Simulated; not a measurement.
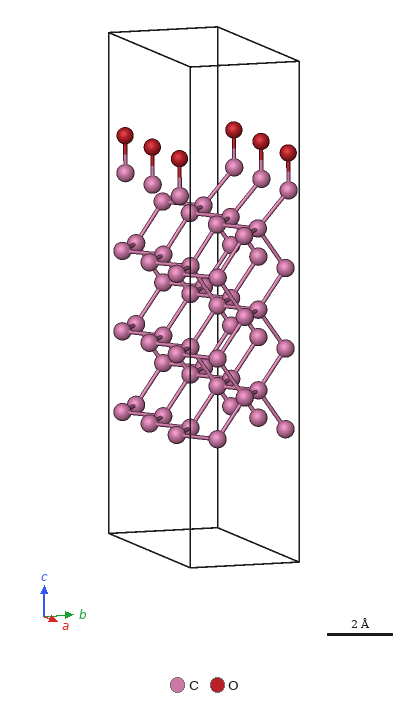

The input geometry (ball-and-stick view of the 3 × 1 repeat of the cell, with the vacuum cut short, seen slightly off an axis).

## Single-point calculation of C₁₃O

The run: single-point calculation of C₁₃O (slab, 14 atoms in the cell). Method and program: DFT, PBEsol, plane waves, PAW, no spin polarisation.

The structure derives from an entry of the Crystallography Open Database. Figures and captions count atoms from 1; the log counts them from 0 in places.

Input:
```yaml
crystal:
  lattice:
    - [2.5129226041, 0.0, 0.0]
    - [0.0, 3.5538092279, 0.0]
    - [0.0, 0.0, 26.4323065103]
  atoms:
    - { symbol: C, position: [0.5, 0.0, 0.3215761741] }
    - { symbol: C, position: [0.0, 0.25, 0.3215761741] }
    - { symbol: C, position: [0.0, 0.5, 0.3691112351] }
    - { symbol: C, position: [0.5, 0.75, 0.3691112351] }
    - { symbol: C, position: [0.5, 0.0, 0.4166462961] }
    - { symbol: C, position: [0.0, 0.25, 0.4166462961] }
    - { symbol: C, position: [0.0, 0.5003848158, 0.464062859] }
    - { symbol: C, position: [0.5, 0.7493244995, 0.4641867959] }
    - { symbol: C, position: [0.5, -0.0001447956, 0.5115072685] }
    - { symbol: C, position: [0.0, 0.2510473978, 0.5121109241] }
    - { symbol: C, position: [0.0, 0.4947015, 0.5595035748] }
    - { symbol: C, position: [0.5, 0.7447329663, 0.5599654868] }
    - { symbol: C, position: [0.5, 0.0278326304, 0.6029964896] }
    - { symbol: O, position: [0.5, 0.0244967576, 0.6471388076] }
basis:
  ecutwfc: 420
kpoints:
  mp_grid: { grid: [11, 8, 1] }
hamiltonian:
  xc: pbesol
scf:
  occupations: { method: fermi_dirac, width: 0.005 }
  lower_state_search: light
  convergence: { dr2_threshold: 1.0e-09 }
output:
  forces: true
  eigenvalues: true
efield:
  axis: 3
  dipole_correction: true
  ramp_width: 0.04
```

Command:
```bash
dft run input.yaml --threads 1 --pin off --max-ram 2560MiB --backend cpu --events-out ev --progress --plain --runs-dir out
```

Log:
```
Engine: dft, x86_64-unknown-linux-gnu
Pseudopotentials: kind: paw
Pseudopotential: C, paw, valence charge 4, recommended cutoff 420 eV (normal), C.paw
Pseudopotential: O, paw, valence charge 6, recommended cutoff 420 eV (normal), O.paw
Functional definition: PBEsol
  exchange = pbesol_x
  correlation = pbesol_c
Crystal: 14 atoms, lattice volume = 236.052 Å³
Basis set: ecut = 420 eV, 4599 PW (Γ), exchange–correlation on 36×48×360 points (8 copies of the dense FFT grid, shifted against one another)
Bands: 43, of which v1, the nominal top of the filled ones, is band 29 counted from 1 (28 counted from 0)
Symmetry: 2 space group operations
Space group: Pm (ITA 6), of the structure as read, at distance tolerance 6.2e-5 Å
k-points: 30 of 88 (time reversal used)
Non-local potential: C, projectors of the file, l = 0: 2, l = 1: 2, l = 2: 1
Non-local potential: O, projectors of the file, l = 0: 2, l = 1: 2, l = 2: 1
PAW form: soft (Blöchl's): semilocal exchange-correlation on the pseudo side does not see the compensation charge
PAW frozen core: C, regenerated for the run's functional, and the local potential with it (the file was generated under x = pbe(κ = 0.804, μ = 0.2195149727645171), c = pbe(β = 0.06672455060314922))
PAW frozen core: O, regenerated for the run's functional, and the local potential with it (the file was generated under x = pbe(κ = 0.804, μ = 0.2195149727645171), c = pbe(β = 0.06672455060314922))
PAW one-centre angular grid: C, 110 points (default); XC on 64 Gauss nodes
PAW one-centre angular grid: O, 110 points (default); XC on 64 Gauss nodes
Initial density: superposition of atomic densities (neutral atoms: chi_scale 0, normalization atom), corrected by the library's trained network
Initial wavefunctions: pseudopotential atomic-orbital guess
Functional: x = pbesol(κ = 0.804, μ = 0.12345679012345678), c = pbesol(β = 0.046)
SCF iter   1: F=—  HF=-3759.779385 eV  |F-HF|=—  |Δ(HF+E_count)|=         —  Δρ=9.10e-3  dr2=5.43e-1  ethr=1.77e-3  p=-0.042 e·Å  D=-3.21e-2 V/Å  ΔV_dip=0.85 eV  dr2_dipole=9.44e-3  V_vac-E_F(+/−)=5.93/5.08 eV  ⟨swp⟩=11.3  Hψ=8517  notcnv=0  defer=98
efield: sawtooth ramp at fractional position 0.9644 (placed from the atoms, in the widest stretch of the axis that holds none; the zero of the levels goes with the place), width 0.0400; the density the first Hamiltonian is built on has a dipole p = -0.042 e·Å; the dipole correction subtracts the counter field D = -3.21e-2 V/Å, which shifts the + side's vacuum level by +0.85 eV against the − side's; the planar-averaged density in the ramp window peaks in size at 7.3e-6 e/Å³
preconditioner: auto → LDOS  [insulator: Δε(μ)=0.039 eV  Ē_g=15.439 eV  σ=0.005 eV  W_gap=0.96  n_scr=40 (ndim 8)  ℏωp=18.4 eV  f_vac=0.578  D(μ)=0.38/eV (n_scr^D=4)  ε∞_Penn≈2.4  β→1.0]
SCF iter   2: F=—  HF=-3759.787364 eV  |F-HF|=—  |Δ(HF+E_count)|=   7.98e-3  Δρ=1.04e-2  dr2=4.68e-1  ethr=9.36e-4  p=-0.054 e·Å  D=-4.16e-2 V/Å  ΔV_dip=1.10 eV  dr2_dipole=2.83e-2  V_vac-E_F(+/−)=6.94/5.84 eV  ⟨swp⟩=3.4  Hψ=2751  notcnv=0  defer=249
SCF iter   3: F=—  HF=-3759.682710 eV  |F-HF|=—  |Δ(HF+E_count)|=   1.05e-1  Δρ=2.49e-3  dr2=3.27e-2  ethr=8.06e-4  p=-0.030 e·Å  D=-2.28e-2 V/Å  ΔV_dip=0.60 eV  dr2_dipole=6.59e-3  V_vac-E_F(+/−)=6.31/5.71 eV  ⟨swp⟩=2.9  Hψ=2127  notcnv=0  defer=242
SCF iter   4: F=—  HF=-3759.680411 eV  |F-HF|=—  |Δ(HF+E_count)|=   2.30e-3  Δρ=2.08e-3  dr2=2.39e-2  ethr=5.64e-5  p=-0.017 e·Å  D=-1.32e-2 V/Å  ΔV_dip=0.35 eV  dr2_dipole=2.43e-3  V_vac-E_F(+/−)=6.16/5.81 eV  ⟨swp⟩=3.2  Hψ=2385  notcnv=0  defer=251
SCF iter   5: F=—  HF=-3759.677122 eV  |F-HF|=—  |Δ(HF+E_count)|=   3.29e-3  Δρ=1.12e-3  dr2=8.49e-3  ethr=4.11e-5  p=-0.008 e·Å  D=-6.13e-3 V/Å  ΔV_dip=0.16 eV  dr2_dipole=1.35e-4  V_vac-E_F(+/−)=6.07/5.91 eV  ⟨swp⟩=3.1  Hψ=2130  notcnv=0  defer=251
SCF iter   6: F=—  HF=-3759.676172 eV  |F-HF|=—  |Δ(HF+E_count)|=   9.50e-4  Δρ=6.55e-4  dr2=2.15e-3  ethr=1.46e-5  p=-0.007 e·Å  D=-5.14e-3 V/Å  ΔV_dip=0.14 eV  dr2_dipole=4.55e-4  V_vac-E_F(+/−)=6.10/5.97 eV  ⟨swp⟩=3.4  Hψ=1920  notcnv=0  defer=251
SCF iter   7: F=—  HF=-3759.675909 eV  |F-HF|=—  |Δ(HF+E_count)|=   2.63e-4  Δρ=2.46e-4  dr2=2.17e-4  ethr=3.71e-6  p=-0.003 e·Å  D=-2.52e-3 V/Å  ΔV_dip=0.07 eV  dr2_dipole=2.30e-5  V_vac-E_F(+/−)=6.06/6.00 eV  ⟨swp⟩=3.1  Hψ=1739  notcnv=0  defer=251
SCF iter   8: F=—  HF=-3759.675943 eV  |F-HF|=—  |Δ(HF+E_count)|=   3.39e-5  Δρ=9.00e-5  dr2=1.93e-5  ethr=3.75e-7  p=-0.003 e·Å  D=-2.03e-3 V/Å  ΔV_dip=0.05 eV  dr2_dipole=3.90e-6  V_vac-E_F(+/−)=6.06/6.01 eV  ⟨swp⟩=3.1  Hψ=2136  notcnv=0  defer=254
SCF iter   9: F=—  HF=-3759.675994 eV  |F-HF|=—  |Δ(HF+E_count)|=   5.13e-5  Δρ=3.49e-5  dr2=3.95e-6  ethr=3.33e-8  p=-0.003 e·Å  D=-1.97e-3 V/Å  ΔV_dip=0.05 eV  dr2_dipole=7.51e-7  V_vac-E_F(+/−)=6.06/6.00 eV  ⟨swp⟩=2.4  Hψ=1900  notcnv=0  defer=254
SCF iter  10: F=—  HF=-3759.676019 eV  |F-HF|=—  |Δ(HF+E_count)|=   2.50e-5  Δρ=1.33e-5  dr2=6.01e-7  ethr=6.81e-9  p=-0.003 e·Å  D=-1.92e-3 V/Å  ΔV_dip=0.05 eV  dr2_dipole=1.15e-7  V_vac-E_F(+/−)=6.05/6.00 eV  ⟨swp⟩=2.3  Hψ=1969  notcnv=0  defer=254
SCF iter  11: F=—  HF=-3759.676020 eV  |F-HF|=—  |Δ(HF+E_count)|=   6.42e-7  Δρ=4.57e-6  dr2=5.78e-8  ethr=1.04e-9  p=-0.002 e·Å  D=-1.88e-3 V/Å  ΔV_dip=0.05 eV  dr2_dipole=9.58e-9  V_vac-E_F(+/−)=6.05/6.00 eV  ⟨swp⟩=2.1  Hψ=1757  notcnv=0  defer=254
SCF iter  12: F=—  HF=-3759.676020 eV  |F-HF|=—  |Δ(HF+E_count)|=   1.92e-7  Δρ=2.25e-6  dr2=1.66e-8  ethr=9.96e-11  p=-0.002 e·Å  D=-1.87e-3 V/Å  ΔV_dip=0.05 eV  dr2_dipole=3.99e-10  V_vac-E_F(+/−)=6.05/6.00 eV  ⟨swp⟩=2.3  Hψ=2042  notcnv=0  defer=254
SCF iter  13: F=—  HF=-3759.676020 eV  |F-HF|=—  |Δ(HF+E_count)|=   2.05e-8  Δρ=1.31e-6  dr2=5.08e-9  ethr=2.87e-11  p=-0.002 e·Å  D=-1.87e-3 V/Å  ΔV_dip=0.05 eV  dr2_dipole=7.05e-11  V_vac-E_F(+/−)=6.05/6.00 eV  ⟨swp⟩=2.0  Hψ=1897  notcnv=0  defer=254
SCF iter  14: F=—  HF=-3759.676020 eV  |F-HF|=—  |Δ(HF+E_count)|=   2.73e-9  Δρ=6.33e-7  dr2=1.33e-9  ethr=8.75e-12  p=-0.002 e·Å  D=-1.86e-3 V/Å  ΔV_dip=0.05 eV  dr2_dipole=8.46e-11  V_vac-E_F(+/−)=6.05/6.00 eV  ⟨swp⟩=2.0  Hψ=1906  notcnv=0  defer=254
SCF iter  15: F=-3759.676020 eV  HF=-3759.676020 eV  |F-HF|=4.42e-10  |Δ(HF+E_count)|=  4.50e-10  Δρ=3.63e-7  dr2=5.96e-10  ethr=1.72e-12  p=-0.002 e·Å  D=-1.87e-3 V/Å  ΔV_dip=0.05 eV  dr2_dipole=1.24e-12  V_vac-E_F(+/−)=6.05/6.00 eV  ⟨swp⟩=22.4  Hψ=8994  notcnv=0
SCF 1 converged in 15 iterations: F = -3759.676020 eV  dr2 = 5.96e-10
  greatest PAW one-centre occupation: 0.889 electrons in one spin orbital (limit 2), on the O atom at site 13 (counted from 0), in its partial waves of l = 0
```

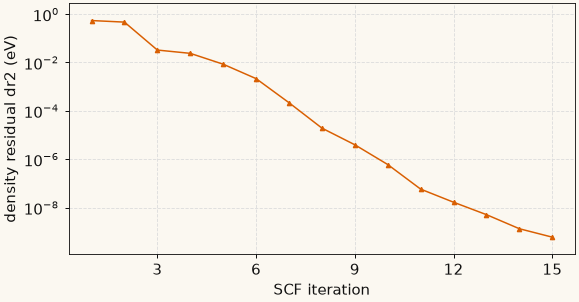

Convergence of the self-consistent field: density residual dr2 against the SCF iteration. The residual falls at every step.

```
SCF converged after 15 iterations
Free energy (F): -3759.676020 eV
Harris-Foulkes:  -3759.676020 eV  (|F-HF|=4.42e-10)
Internal energy: -3759.675823 eV  (E = F + TS)
E sigma→0 (E₀):  -3759.675921 eV
Entropy (-TS):   -0.000197 eV (-0.014 meV/atom)
Fermi energy:    0.640876 eV
Dipole field:    D = -0.001865 V/Å  (p = -0.002433 e·Å, saw-weighted, corrected)
Work function:   Φ+ = 6.0534 eV   Φ− = 6.0041 eV
Levels:          The Fermi level and band energies are counted from a zero that moves with the ramp; work functions are not
--- Per-component energies (eV) ---
  E_band       = -509.350066
  E_kinetic    = 1347.697649
  E_local      = -62786.167482  (includes V_loc(G=0)·N_el)
  E_nonlocal   = 396.821086
  E_hartree    = 30758.755136
  E_xc         = -691.769019
  E_vxc        = -863.228782  (∫ρ·V_xc dr)
  E_paw        = -1390.171592  (= ΣΔE_a)
  E_vpaw       = -121.949086  (= ΣTr[D̂ρ^β])
  E_aug_tail   = 0.002536  (compensation charges beyond the density's cutoff)
  E_efield     = 0.000002  (sawtooth field / dipole correction)
  E_vefield    = -0.032227  (∫n·V_field dr)
  E_ewald      = 28604.846267
  E_core_change = 0.309594  (= ΣΔE_core)
  E_smearing   = -0.000197  (= −TS)
  E_closure    = -0.000000  (closes the sum)
  Σ components = -3759.676020   (vs F -3759.676020, Δ=0.00e0)
--- Forces (eV/Å), atoms counted from 1 ---
  atom   1  C      0.00000000     4.34821189     1.14955784
  atom   2  C      0.00000000    -4.35091750     1.14374567
  atom   3  C     -0.00000000     1.12147714    -1.14416202
  atom   4  C     -0.00000000    -1.11425447    -1.11056491
  atom   5  C     -0.00000000     0.39835230    -0.03096302
  atom   6  C      0.00000000    -0.41120058    -0.00967088
  atom   7  C     -0.00000000     0.00669866     0.00934434
  atom   8  C      0.00000000     0.01067747    -0.00014834
  atom   9  C     -0.00000000     0.00105769     0.00438446
  atom  10  C      0.00000000    -0.00144432    -0.01476613
  atom  11  C     -0.00000000    -0.02058201    -0.00157277
  atom  12  C      0.00000000     0.00944497     0.00037844
  atom  13  C      0.00000000     0.00072307     0.00933182
  atom  14  O      0.00000000     0.00175670    -0.00490069
  max |Σ_I F_I| component: 6.19e-6 eV/Å
--- Band table (eV; the first three rows and the last of 30) ---
  k-point 0: bands = ["-23.3209", "-21.2074", "-19.8613", "-17.9335", "-15.5620", "-13.3717", "-12.5305", "-12.4472", "-11.4049", "-10.4162", "-8.9926", "-8.6055", "-8.2274", "-7.3441", "-6.6337", "-6.3029", "-6.0623", "-5.6579", "-5.0631", "-4.9050", "-4.0614", "-3.3055", "-3.1775", "-2.4643", "-1.9922", "-0.7955", "-0.4056", "-0.0291", "0.0573", "2.5443", "3.1189", "5.0264", "5.2242", "5.2960", "6.1090", "6.1192", "6.1666", "6.6046", "6.7707", "6.9181", "7.3189", "7.4779", "7.5312"]
  k-point 1: bands = ["-23.3098", "-21.0638", "-19.7223", "-17.8071", "-15.5031", "-14.4815", "-13.6533", "-12.0192", "-10.7994", "-10.4148", "-9.3955", "-8.1452", "-7.7884", "-7.3692", "-6.7377", "-5.9481", "-5.9263", "-5.4355", "-4.9520", "-4.8107", "-4.0176", "-3.2721", "-3.2704", "-2.1951", "-2.0376", "-1.0527", "-0.7356", "-0.4303", "0.2687", "2.1848", "3.2613", "4.9001", "5.0905", "5.7435", "6.1614", "6.4051", "6.6532", "6.7300", "6.8314", "7.1217", "7.4881", "7.6413", "7.7345"]
  k-point 2: bands = ["-23.2830", "-20.6338", "-19.3075", "-17.4402", "-16.1784", "-15.4874", "-14.7695", "-12.5872", "-11.2985", "-10.0892", "-8.8918", "-8.1815", "-7.5398", "-6.6054", "-6.0902", "-5.8783", "-5.5233", "-4.8199", "-4.6357", "-4.4940", "-3.9044", "-3.1636", "-2.9360", "-2.3685", "-2.2057", "-1.8226", "-1.1892", "-0.7035", "0.1263", "1.5760", "3.4282", "4.8456", "4.9433", "6.2831", "6.5235", "6.7045", "6.9977", "7.4606", "7.6949", "7.8525", "7.8706", "8.0327", "8.2356"]
  k-point 29: bands = ["-22.5455", "-15.6962", "-15.5630", "-14.6466", "-14.2878", "-13.2031", "-12.9071", "-12.8847", "-12.4384", "-11.8739", "-11.8082", "-11.1444", "-10.4934", "-9.7668", "-8.5200", "-7.8540", "-7.6252", "-7.0689", "-6.9018", "-6.3968", "-5.8717", "-5.1389", "-5.0068", "-4.4018", "-4.0383", "-3.3372", "-3.3127", "-1.1416", "0.5885", "0.7641", "1.8259", "2.1551", "8.2046", "8.4881", "8.7228", "8.9025", "9.1330", "9.3847", "9.5869", "9.6452", "9.8153", "10.0733", "10.4009"]
```

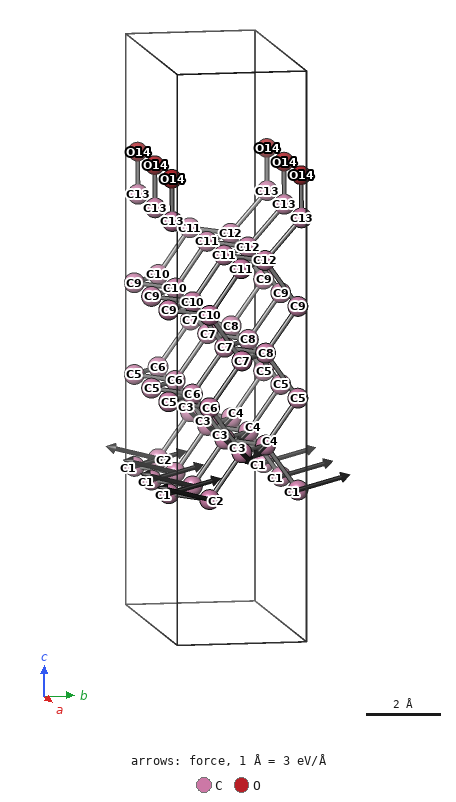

Forces on the atoms as black arrows (ball-and-stick view of the 3 × 1 repeat of the cell, with the vacuum cut short, seen slightly off an axis; atoms are numbered from 1 in the order of the input); the smallest are left out. The largest act on C1, C2 (4.50 eV/Å); C3 (1.60 eV/Å); C4 (1.57 eV/Å). The geometry is not a stationary point of this energy.

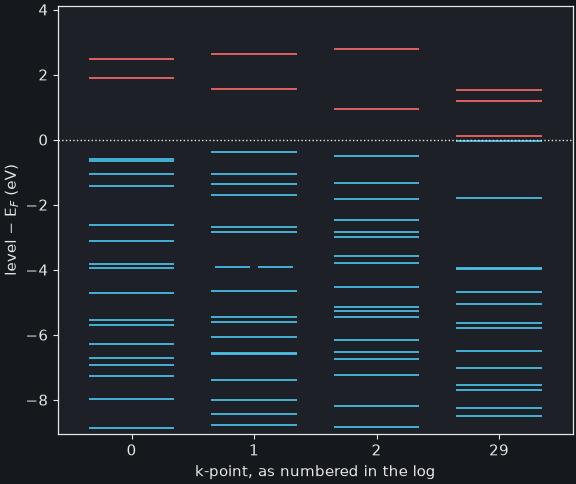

Kohn–Sham levels near the Fermi level (dotted) at the few k-points that the log prints; levels within 0.02 eV of each other stand side by side. Among these points the highest filled and lowest empty levels are 0.18 eV apart; the gap on the full mesh, 0.02 eV, has an edge at a point that isn't printed.

Key numbers:

| quantity | value |
| --- | --- |
| outcome | converged |
| electrons treated | 58 |
| free energy | −3759.6760 eV |
| Fermi energy | 0.641 eV |
| gap on the k-point mesh | 0.02 eV |
| largest force (length of the vector) | 4.499 eV/Å |
| hardware | 1 thread of Intel Xeon @ 2.50GHz (Skylake/Cascade Lake), 189 GiB of memory available, shared host |
| wall time | 94 s |
| peak memory | 0.53 GiB |

Remarks:

Settings chosen away from the usual ones: scf.lower_state_search set to light; scf.convergence.dr2_threshold set to 1e-09; scf.occupations.method set to fermi_dirac (from gaussian); scf.occupations.width set to 0.005 (from 0.05).
